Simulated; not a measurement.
ThGe2: density-of-states calculation (part 1 of 2)

System: ThGe2 (Cmmm, 6 atoms in the cell).
Method: DFT PBE+U by linear response, scalar-relativistic, plane waves, PAW, no spin polarisation.

The structure derives from a Materials Project entry. It belongs to a series of runs on one base structure; here: U by self-consistent. Figures and captions count atoms from 1; the log counts them from 0 in places.

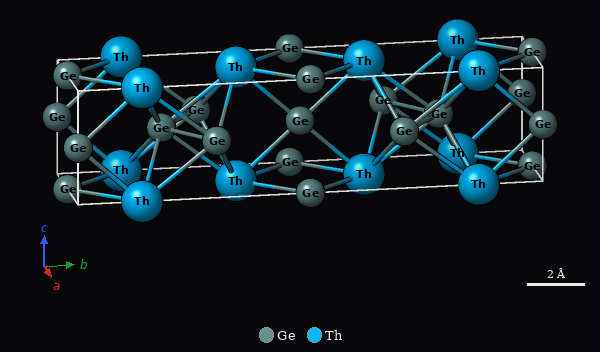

*The structure as given in the input (ball-and-stick view of the cell 2 times as large as that of the calculation, set on its symmetry axes, seen slightly off an axis).*

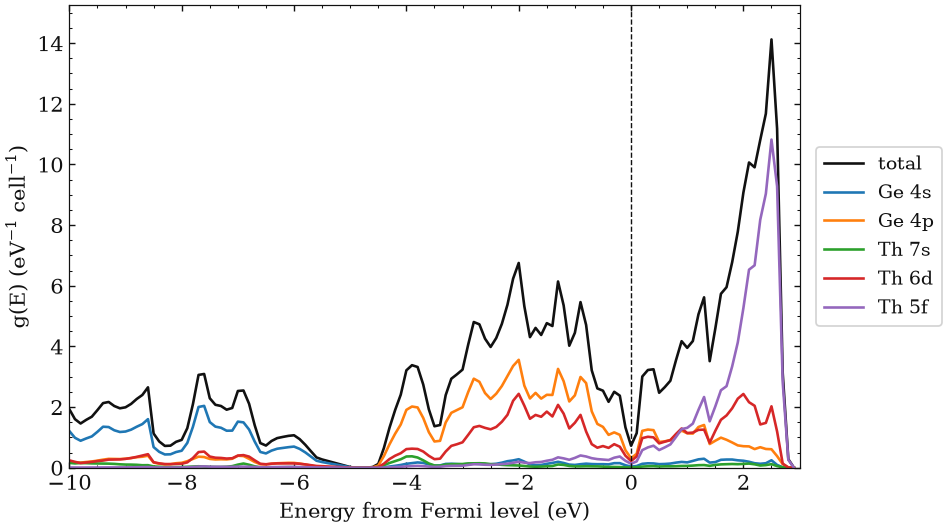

*Density of states (projected on Löwdin-orthogonalised atomic shells), with energies from the Fermi level.*

There are states at the Fermi level: a metal at this level of theory.

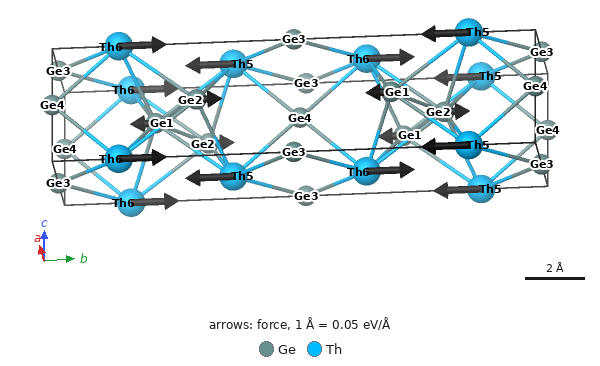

*Forces on the atoms as black arrows (ball-and-stick view of the cell 2 times as large as that of the calculation, set on its symmetry axes, seen at an oblique angle; atoms are numbered from 1 in the order of the input).*

The largest act on Th5, Th6 (0.08 eV/Å); Ge1, Ge2 (0.05 eV/Å). The geometry is not a stationary point of this energy.

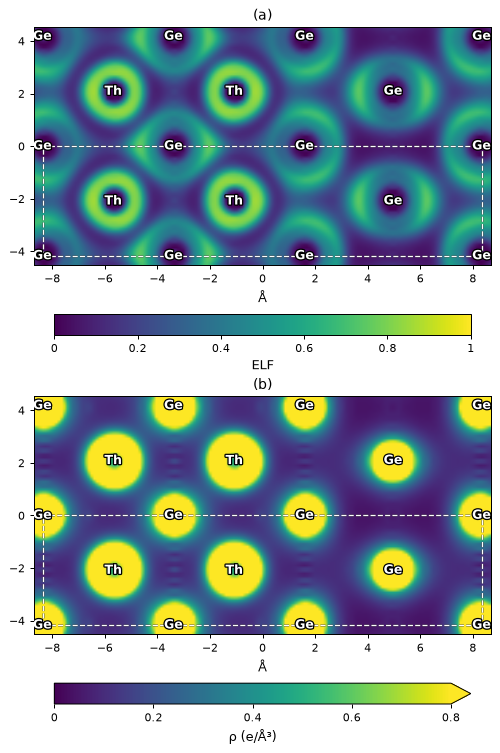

*(a) ELF; (b) valence electron density on the (100) plane of the conventional cell.*

The section cuts through Ge and Th sites. Th–Ge (3.40 Å): ρ at the midpoint is about 0.15 e/Å³; the ELF is about 0.15 at the midpoint (no localised pair between them). Away from the nuclei the density in this plane falls to 0.04 e/Å³ at its lowest. The strong features right at Th lie inside the PAW spheres (semicore, d or f shells) and say nothing about bonding. Core electrons are frozen (PAW), so the fields are smoothed inside the atomic spheres.

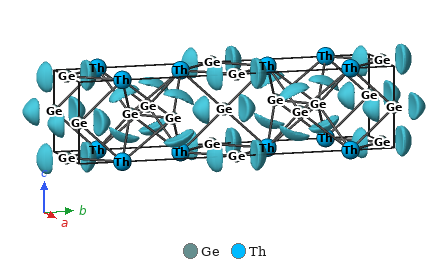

*Isosurface of the electron localisation function at 0.6 (cyan), seen slightly off an axis. Core shells and regions of very low density are left out. Sticks mark near contacts. The outline is the cell set on symmetry axes.*

Profiles from the grid: Ge–Ge (2.60 Å): the ELF is about 0.55 at the midpoint; no localised pair between them. Th–Ge (3.07 Å): the ELF peaks at about 0.60 in the valence shell of Ge, 1.2 Å from its nucleus, and drops to about 0.25 between the two atoms (no localised pair between them).

These pictures come from the run below.

The input:
```yaml
crystal:
  lattice:
    - [2.031923567, -8.3529529168, 0.0]
    - [2.031923567, 8.3529529168, 0.0]
    - [0.0, 0.0, 4.1743333587]
  atoms:
    - { symbol: Ge, position: [0.2984726643, 0.7015273357, 0.5] }
    - { symbol: Ge, position: [0.7015273357, 0.2984726643, 0.5] }
    - { symbol: Ge, position: [0.5, 0.5, 0.0] }
    - { symbol: Ge, position: [0.0, 0.0, 0.5] }
    - { symbol: Th, position: [0.1378329445, 0.8621670555, 0.0] }
    - { symbol: Th, position: [0.8621670555, 0.1378329445, 0.0] }
basis:
  ecutwfc: 420
  ecutrho_ratio: 4
kpoints:
  mp_grid: { grid: [6, 6, 6] }
hamiltonian:
  xc: pbe
  hubbard:
    sites: [{ species: Th, l: f, u_eff: self-consistent }]
    lr: { qmesh: [2, 2, 2], max_cycles: 8 }
scf:
  occupations: { method: gaussian, width: 0.05 }
output:
  forces: true
  stress: true
  eigenvalues: true
  populations: true
  hubbard: { sites: [{ species: Th, l: f }] }
  dos: { projected: true, de: 0.02 }
  write_density: true
  write_potential: true
  elf: true
  volumetric_format: npy
```

Run as:
```bash
dft run input.yaml --threads 8 --pin off --max-ram 12288MiB --backend cpu --events-out ev --progress --plain --runs-dir out
```

Output:
```
Warning: output.stress: scf.convergence.dr2_threshold = 1e-7 eV (the SCF's general default) is looser than the 6e-10 eV advised for a printed stress (1e-10 eV for each atom of the cell: 6). What an SCF threshold leaves in a stress goes as its square root, and in the free energy as the threshold itself, and one threshold admits the most on a small cell: of the crystals measured, under no hybrid functional and no lock of the moments, on runs that ended without the residual-converged pass, on stresses that held no estimate of that error, the worst erred by over 100 MPa in a component at 1e-7 eV an atom and by under 5 at 1e-10. Set scf.convergence.dr2_threshold to 6e-10 eV or tighter. The threshold is an SCF's pass mark: one that does not reach it within its budget of iterations ends unconverged, or closes short of it on a stop that the run arms, and scf.convergence.dr2_threshold's page says what that costs each kind of run
basis.fft_grid_basis auto: the FFT boxes are laid along the combinations [[1, 1, 0], [0, 1, 0], [0, 0, 1]] of the cell's own vectors, 4.064, 8.597 and 4.174 Å long. The dense box has 30×60×30 points. Along the cell's own vectors, as sized, it would have 60×60×30, 2.00 times as many. Of the 8 symmetry operations that the crystal satisfies within crystal.symmetry.tolerance (time reversal apart; of a slab, those that keep its plane) the dense box along the cell's own vectors carries 8, and the one as laid loses 4 of those. basis.fft_grid_basis: typed keeps the cell's own vectors: state it where this run's energies or levels are differenced outside the engine with another run's, or held beside a run that keeps those vectors. Those combinations have planes normal to reciprocal vector 3, as the cell's own vectors have. Each planar average written beside output.write_density, output.write_potential has a row for each plane of the box: 30. The volumetric files lie along those combinations, not along the cell's own vectors: a cube or XSF file states them, and fields.json those of NumPy files.
Ge: projections on atomic orbitals take those of the free atom [Ar] 3d10 4s2 4p2, of charge +0.00 (hamiltonian.pseudopotentials.projection_atoms); the dataset's partial waves leave at most 1.2e-6 of an orbital's norm unspanned inside its sphere
Th: projections on atomic orbitals take those of the free atom [Xe 4f14 5d10] 5f0 6s2 6p6 6d2 7s2, of charge +0.00 (hamiltonian.pseudopotentials.projection_atoms); the dataset's partial waves leave at most 9.8e-5 of an orbital's norm unspanned inside its sphere
Engine: dft, aarch64-unknown-linux-gnu
Pseudopotentials: kind: paw
Pseudopotential: Ge, paw, valence charge 14, recommended cutoff 420 eV (normal), Ge.paw
Pseudopotential: Th, paw, valence charge 12, recommended cutoff 420 eV (normal), Th.paw
Functional definition: PBE
  parameter kappa = 0.804
  parameter beta = 0.06672455060314922
  exchange = pbe_x(kappa = kappa, mu = beta*pi^2/3)
  correlation = pbe_c(beta = beta)
davidson cushion auto → on  (block headroom 8 < Hubbard manifold empty extent 14; pin scf.eigensolver.cushion to override)
LR-U cycle 1: input U_eff = [0.000, 0.000] eV
Crystal: 6 atoms, lattice volume = 141.698 Å³
Basis set: ecut = 420 eV, 2769 PW (Γ), FFT grids on a1+a2, a2, a3, exchange–correlation on 60×120×60 points (8 copies of the dense FFT grid, shifted against one another)
Bands: 48, of which v1, the nominal top of the filled ones, is band 40 counted from 1 (39 counted from 0)
Symmetry: 8 space group operations
Space group: Cmmm (ITA 65), of the structure as read, at distance tolerance 5.2e-5 Å
k-points: 52 of 216
Non-local potential: Ge, projectors of the file, l = 0: 2, l = 1: 2, l = 2: 3, l = 3: 1
Non-local potential: Th, projectors of the file, l = 0: 3, l = 1: 2, l = 2: 2, l = 3: 3
PAW form: soft (Blöchl's): semilocal exchange-correlation on the pseudo side does not see the compensation charge
PAW one-centre angular grid: Ge, 590 points (default); XC on 64 Gauss nodes
PAW one-centre angular grid: Th, 590 points (default); XC on 64 Gauss nodes
Initial density: superposition of atomic densities (chi_scale 0.1, normalization cell, long waves of neutral atoms under a Hubbard term (reshape's long-wave potential 0.08 eV rms, cloud 3.26 Å wide))
Initial wavefunctions: pseudopotential atomic-orbital guess
Functional: x = pbe(κ = 0.804, μ = 0.2195149727645171), c = pbe(β = 0.06672455060314922)
iter 1 solved again at ethr=4.86e-3 eV; its pass at ethr=1.00e-1 eV (dr2=3.89e0 eV) is discarded
SCF iter   1: F=—  HF=-43651.999066 eV  |F-HF|=—  |Δ(HF+E_count)|=         —  Δρ=3.60e-2  dr2=3.97e0  ethr=4.86e-3  ⟨swp⟩=3.4  Hψ=13330  notcnv=0
preconditioner: auto → Kerker (q_TF=auto, 2.480 Å⁻¹)  [metal: Δε(μ)=0.006 eV  Ē_g=16.871 eV  σ=0.050 eV  W_gap=0.06  n_scr=44 (ndim 8)  ℏωp=27.2 eV  f_vac=0.000  D(μ)=4.23/eV (n_scr^D=32)]
SCF iter   2: F=—  HF=-43651.274361 eV  |F-HF|=—  |Δ(HF+E_count)|=   7.25e-1  Δρ=2.08e-2  dr2=1.22e0  ethr=4.86e-3  ⟨swp⟩=3.1  Hψ=5613  notcnv=0  defer=2
iter 3 solved again at ethr=1.17e-4 eV; its pass at ethr=1.53e-3 eV (dr2=9.39e-2 eV) is discarded
SCF iter   3: F=—  HF=-43651.082805 eV  |F-HF|=—  |Δ(HF+E_count)|=   1.92e-1  Δρ=6.63e-3  dr2=8.69e-2  ethr=1.17e-4  ⟨swp⟩=3.8  Hψ=13458  notcnv=0  defer=2
SCF iter   4: F=—  HF=-43651.052483 eV  |F-HF|=—  |Δ(HF+E_count)|=   3.03e-2  Δρ=2.61e-3  dr2=1.94e-2  ethr=1.09e-4  ⟨swp⟩=3.1  Hψ=7231  notcnv=0  defer=1
SCF iter   5: F=—  HF=-43651.050569 eV  |F-HF|=—  |Δ(HF+E_count)|=   1.91e-3  Δρ=8.50e-4  dr2=2.60e-3  ethr=2.42e-5  ⟨swp⟩=4.5  Hψ=6655  notcnv=0
SCF iter   6: F=—  HF=-43651.050415 eV  |F-HF|=—  |Δ(HF+E_count)|=   1.54e-4  Δρ=3.79e-4  dr2=4.66e-4  ethr=3.25e-6  ⟨swp⟩=3.5  Hψ=6639  notcnv=0
SCF iter   7: F=—  HF=-43651.050381 eV  |F-HF|=—  |Δ(HF+E_count)|=   3.39e-5  Δρ=1.47e-4  dr2=4.13e-5  ethr=5.83e-7  ⟨swp⟩=3.9  Hψ=6497  notcnv=0
SCF iter   8: F=—  HF=-43651.050363 eV  |F-HF|=—  |Δ(HF+E_count)|=   1.79e-5  Δρ=7.07e-5  dr2=1.26e-5  ethr=5.16e-8  ⟨swp⟩=4.1  Hψ=7243  notcnv=0
SCF iter   9: F=—  HF=-43651.050361 eV  |F-HF|=—  |Δ(HF+E_count)|=   2.57e-6  Δρ=1.97e-5  dr2=1.06e-6  ethr=1.57e-8  ⟨swp⟩=3.6  Hψ=6088  notcnv=0
SCF iter  10: F=—  HF=-43651.050361 eV  |F-HF|=—  |Δ(HF+E_count)|=   8.73e-8  Δρ=6.68e-6  dr2=7.53e-8  ethr=1.33e-9  ⟨swp⟩=4.3  Hψ=7307  notcnv=0
SCF iter  11: F=—  HF=-43651.050361 eV  |F-HF|=—  |Δ(HF+E_count)|=   4.58e-8  Δρ=2.92e-6  dr2=1.79e-8  ethr=9.41e-11  ⟨swp⟩=4.1  Hψ=6865  notcnv=0
SCF iter  12: F=—  HF=-43651.050361 eV  |F-HF|=—  |Δ(HF+E_count)|=  4.73e-10  Δρ=1.10e-6  dr2=3.39e-9  ethr=2.24e-11  ⟨swp⟩=3.3  Hψ=5913  notcnv=0
SCF iter  13: F=—  HF=-43651.050361 eV  |F-HF|=—  |Δ(HF+E_count)|=  5.24e-10  Δρ=2.88e-7  dr2=1.64e-10  ethr=4.24e-12  ⟨swp⟩=4.0  Hψ=5911  notcnv=0
SCF iter  14: F=—  HF=-43651.050361 eV  |F-HF|=—  |Δ(HF+E_count)|=  4.37e-11  Δρ=8.99e-8  dr2=1.69e-11  ethr=1.00e-12  ⟨swp⟩=3.0  Hψ=5400  notcnv=0
SCF iter  15: F=-43651.050361 eV  HF=-43651.050361 eV  |F-HF|=7.28e-12  |Δ(HF+E_count)|=  7.28e-12  Δρ=3.56e-8  dr2=2.90e-12  ethr=1.00e-12  ⟨swp⟩=2.0  Hψ=5108  notcnv=0
SCF 1 converged in 15 iterations: F = -43651.050361 eV  dr2 = 2.90e-12
  greatest PAW one-centre occupation: 0.998 electrons in one spin orbital (limit 2), on the Ge atom at site 3 (counted from 0), in its partial waves of l = 2
NSCF: frozen V_eff on 52 k-points
NSCF: frozen V_eff on 160 k-points
DFPT response loops at q = (0, -0.5, 0) (fractional): preconditioner auto → Kerker (q_TF=auto, 2.480 Å⁻¹) (partly filled bands, converged f_vac=0.000); β = 1.00, the filter's whole step (`scf.mixing.beta` (0.50) is not read by the response loops under this deck's `scf.mixing.preconditioner`; to damp them name `kerker` or `kerker_dos`, under which they read `scf.mixing.beta`, and type it under 1.00, their step now; both keys bind the ground state too); Broyden in place of MSR1
NSCF: frozen V_eff on 160 k-points
DFPT response loops at q = (0, -0.5, -0.5) (fractional): mixed as the last ones told, above
NSCF: frozen V_eff on 52 k-points
DFPT response loops at q = (0, 0, 0) (fractional): mixed as the last ones told, above
NSCF: frozen V_eff on 104 k-points
DFPT response loops at q = (0, 0, -0.5) (fractional): mixed as the last ones told, above
NSCF: frozen V_eff on 104 k-points
DFPT response loops at q = (-0.5, -0.5, 0) (fractional): mixed as the last ones told, above
NSCF: frozen V_eff on 104 k-points
DFPT response loops at q = (-0.5, -0.5, -0.5) (fractional): mixed as the last ones told, above
LR-U cycle 1: largest |computed − input| of the U and V asked for = 2.1867 eV
LR-U cycle 2: input U_eff = [2.187, 2.187] eV
Initial density: handed on by an earlier stage of this run
Initial wavefunctions: pseudopotential atomic-orbital guess (no wavefunctions were taken with the density)
iter 1 solved again at ethr=1.64e-4 eV; its pass at ethr=1.00e-1 eV (dr2=1.31e-1 eV) is discarded
```

Cost: the run behind this (6 atoms in its input) took 6.5 min of wall time on 8 threads of Arm Neoverse V1, with a peak memory of 2 GiB. The host was shared, and the program was a development build.
